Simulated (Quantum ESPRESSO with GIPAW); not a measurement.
# Parts of the ⁸¹Br shielding in CdBr₂

CdBr₂, hexagonal, space group P6₃mc (No. 186). GIPAW with PBEsol, as programmed for Quantum ESPRESSO, gave the shielding tensors, after the atoms had been relaxed in the given cell. The method adds up four parts: the currents of the core electrons, of the valence electrons as smooth waves, and two corrections for what these waves miss close to the nucleus, one diamagnetic and one paramagnetic.

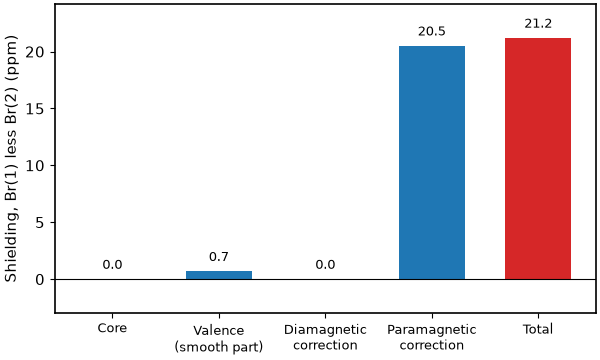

| site | neighbours | core | valence | diamagnetic corr. | paramagnetic corr. | shielding (ppm) |
| --- | --- | --- | --- | --- | --- | --- |
| Br(2) | three Cd at 2.77 Å | 2720.2 | 75.2 | 340.6 | −1312.3 | 1823.6 |
| Br(1) | three Cd at 2.77 Å | 2720.2 | 75.9 | 340.6 | −1291.8 | 1844.8 |

Br(1) is shielded by 21.2 ppm more than Br(2). Most of this, 20.5 ppm, comes from the paramagnetic correction. The core part is that of the free atom and so the same on both. The paramagnetic part depends on how easily the field mixes filled with empty states around the atom, which is where neighbours and bonds tell.

Unless a measurement is named, the values are calculated.

Wall times in the study that this comes from, which may hold more runs than are used here (PBEsol, CdBr2, 6 atoms, k-mesh 8×8×3, cutoff 65 Ry), all on 4 MPI ranks of Intel Xeon Platinum 8488C (Sapphire Rapids), shared host:

| program | run | wall time |
| --- | --- | --- |
| Quantum ESPRESSO's pw.x | SCF | 64 s |
| Quantum ESPRESSO's gipaw.x | NMR shieldings | 25 min |

Each time is that of one step. Some steps read the files of earlier runs, which need not all be listed here.

[This study's Quantum ESPRESSO runs used a patched development version (8.0dev).]
